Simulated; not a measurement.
Run report: CH3ClZn, geometry relaxation

System: CH3ClZn.
Method: RKS PBE0-D4/def2-TZVP.

Figures and captions count atoms from 1; the log counts them from 0 in places.

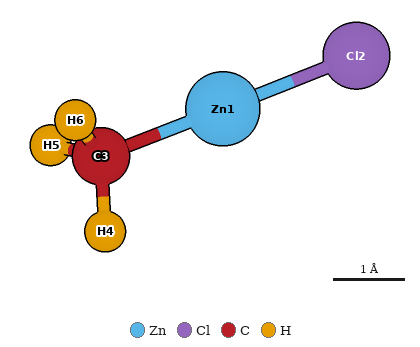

**Figure 1.** The starting structure (ball-and-stick view, seen at a tilt; atoms are numbered from 1 in the order of the input). Sticks mark near contacts.

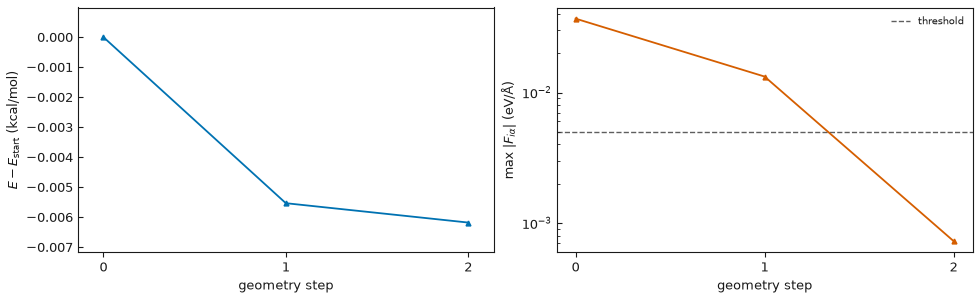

**Figure 2.** Progress of the relaxation, step by step (the first geometry is step 0 here and step 1 in the log). Over 2 geometry steps the energy falls by 0.01 kcal/mol. The largest force component goes from 0.037 to 0.00073 eV/Å. The largest move after the best rigid fit is that of Zn1, 0.009 Å. By element the largest moves are Zn 0.009 Å, Cl 0.005 Å, C 0.001 Å, H 0.001 Å. (Atoms are counted from 1 in the order of the input.)

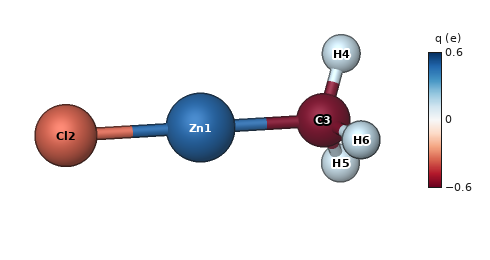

**Figure 3.** Mulliken charges, as the colour of each atom (ball-and-stick view, seen at a tilt; atoms are numbered from 1 in the order of the input; Mulliken charges depend strongly on the basis). By element: Zn +0.48, Cl −0.35, C −0.57 and H +0.15 e.

The input and output of the run follow.

## Input file
```yaml
crystal:
  periodic: [false, false, false]
  atoms:
    - {symbol: Zn, position_ang: [-0.644271, 0.536179, 0.690157]}
    - {symbol: Cl, position_ang: [-0.504725, 1.287662, 2.657856]}
    - {symbol: C, position_ang: [-0.793889, -0.141000, -1.105683]}
    - {symbol: H, position_ang: [-0.649374, -1.222930, -1.113413]}
    - {symbol: H, position_ang: [-0.035723, 0.315533, -1.744652]}
    - {symbol: H, position_ang: [-1.778535, 0.081752, -1.519989]}
basis:
  gaussian: {orbitals: def2-TZVP}
hamiltonian: {xc: pbe0, dispersion: d4}
relax: {f_tol: 0.005, max_steps: 200}
```

Command:
```bash
dft run in.yaml --threads 4 --pin off --events-out ev --progress --plain --max-ram 9574MiB
```

## Log
```
Functional definition: PBE0
  name "PBE0"
  cite "Adamo & Barone, J. Chem. Phys. 110, 6158 (1999) doi:10.1063/1.478522"
  cite "Perdew, Burke & Ernzerhof, Phys. Rev. Lett. 77, 3865 (1996) doi:10.1103/PhysRevLett.77.3865"
  parent pbe
  parameter a = 0.25
  parameter kappa = 0.804
  parameter beta = 0.06672455060314922
  exchange = (1 - a)*pbe_x(kappa = kappa, mu = beta*pi^2/3) + a*exact_x
  correlation = pbe_c(beta = beta)
1121 factors; their error is unknown
mean field evaluation 1: about -62010.8655 eV, gradient 6.4e1 eV
mean field evaluation 2: about -62002.6511 eV, gradient 1.0e2 eV
mean field evaluation 4: about -62018.4717 eV, gradient 5.2e0 eV
mean field evaluation 8: about -62018.6269 eV, gradient 2.4e-1 eV
mean field -62018.62699052 eV, -2279.1425041665 hartree, gradient 5.9e-5 eV, S^2 0.000000; 0 other end points of the search recorded, 0 dependent functions left out
the calculation of the forces begins
reference -62018.62702081 eV, -2279.1425052796 hartree; 28, 28 occupied and 106, 106 virtual orbitals, 1121 factors
relax step   1: F+E_penalty+E_count = -62018.70042194 eV  Δ(F+E_penalty+E_count) = +0.000e0 eV  max|allowed force component| = 3.677e-2 eV/Å  Δτ_max = 0.0000 Å  (25 SCF iters, accepted)
these checks for a lower state are left out or cut short: starts, cluster_reference, orbital_swaps, neighbouring_geometries, increment
1121 factors; their error is unknown
mean field evaluation 16: about -62018.5137 eV, gradient 4.5e-1 eV
mean field -62018.62720365 eV, -2279.1425119987 hartree, gradient 7.6e-6 eV, S^2 0.000000; 0 other end points of the search recorded, 0 dependent functions left out
the calculation of the forces begins
reference -62018.62723394 eV, -2279.1425131117 hartree; 28, 28 occupied and 106, 106 virtual orbitals, 1121 factors
relax step   2: F+E_penalty+E_count = -62018.70066170 eV  Δ(F+E_penalty+E_count) = -2.398e-4 eV  max|allowed force component| = 1.325e-2 eV/Å  Δτ_max = 0.0053 Å  (32 SCF iters, accepted)
these checks for a lower state are left out or cut short: starts, cluster_reference, orbital_swaps, neighbouring_geometries, increment
1121 factors; their error is unknown
mean field -62018.62722170 eV, -2279.1425126622 hartree, gradient 7.6e-6 eV, S^2 0.000000; 0 other end points of the search recorded, 0 dependent functions left out
the calculation of the forces begins
reference -62018.62725199 eV, -2279.1425137753 hartree; 28, 28 occupied and 106, 106 virtual orbitals, 1121 factors
relax step   3: F+E_penalty+E_count = -62018.70068959 eV  Δ(F+E_penalty+E_count) = -2.789e-5 eV  max|allowed force component| = 7.287e-4 eV/Å  Δτ_max = 0.0038 Å  (32 SCF iters, accepted)
1121 factors; their error is unknown
mean field evaluation 32: about -62010.8660 eV, gradient 6.4e1 eV
mean field -62018.62722170 eV, -2279.1425126622 hartree, gradient 1.3e-5 eV, S^2 0.000000; 1 other end points of the search recorded, 0 dependent functions left out
the calculation of the forces begins
reference -62018.62725199 eV, -2279.1425137753 hartree; 28, 28 occupied and 106, 106 virtual orbitals, 1121 factors
Total energy: -62018.70071988 eV, -2279.1452136703 hartree
Atom 0 at    -0.652825     0.539335     0.689739 Å, force    -0.000320     0.000260     0.000334 eV/Å
Atom 1 at    -0.500591     1.285193     2.655720 Å, force     0.000254    -0.000127    -0.000070 eV/Å
Atom 2 at    -0.792583    -0.141353    -1.105264 Å, force     0.000274    -0.000156    -0.000035 eV/Å
Atom 3 at    -0.648388    -1.223139    -1.112707 Å, force     0.000126    -0.000367     0.000225 eV/Å
Atom 4 at    -0.034667     0.315517    -1.743966 Å, force     0.000395     0.000266    -0.000044 eV/Å
Atom 5 at    -1.777462     0.081642    -1.519246 Å, force    -0.000729     0.000124    -0.000410 eV/Å
Dipole moment:    -0.037152    -0.182340    -0.480562 e Å
```

## Trajectory as extended XYZ (Å, eV, eV/Å), 3 frames, from step=1 to step=3
```
6
Properties=species:S:1:pos:R:3:forces:R:3 step=1 energy=-62018.70042
Zn   -0.6443    0.5362    0.6902   -0.0314   0.0250   0.0311
Cl   -0.5047    1.2877    2.6579    0.0078  -0.0181  -0.0368
C    -0.7939   -0.1410   -1.1057    0.0334  -0.0138  -0.0014
H    -0.6494   -1.2229   -1.1134   -0.0010   0.0031  -0.0050
H    -0.0357    0.3155   -1.7447   -0.0040  -0.0041  -0.0021
H    -1.7785    0.0818   -1.5200   -0.0049   0.0078   0.0143
6
Properties=species:S:1:pos:R:3:forces:R:3 step=2 energy=-62018.70066
Zn   -0.6492    0.5380    0.6899   -0.0078   0.0062   0.0076
Cl   -0.5032    1.2864    2.6562    0.0031  -0.0051  -0.0095
C    -0.7924   -0.1415   -1.1054    0.0132  -0.0049   0.0008
H    -0.6488   -1.2235   -1.1140   -0.0017   0.0032   0.0005
H    -0.0351    0.3151   -1.7453   -0.0031  -0.0003   0.0020
H    -1.7778    0.0826   -1.5172   -0.0038   0.0010  -0.0014
6
Properties=species:S:1:pos:R:3:forces:R:3 step=3 energy=-62018.70069
Zn   -0.6528    0.5393    0.6897   -0.0003   0.0003   0.0003
Cl   -0.5006    1.2852    2.6557    0.0003  -0.0001  -0.0001
C    -0.7926   -0.1414   -1.1053    0.0003  -0.0002   0.0000
H    -0.6484   -1.2231   -1.1127    0.0001  -0.0004   0.0002
H    -0.0347    0.3155   -1.7440    0.0004   0.0003   0.0000
H    -1.7775    0.0816   -1.5192   -0.0007   0.0001  -0.0004
```

## Summary

- outcome: converged
- total energy: −62018.7007 eV
- mean-field energy: −62018.6273 eV
- dispersion energy: −0.0735 eV
- SCF solution under orbital rotations: stable
- largest force (length of the vector) at the end: 0.001 eV/Å
- dipole moment: 2.48 D
- hardware: 4 threads of Arm Neoverse N1, 23 GiB of memory available, shared host
- wall time: 10 s (CPU time 35 s)
- peak memory: 0.44 GiB
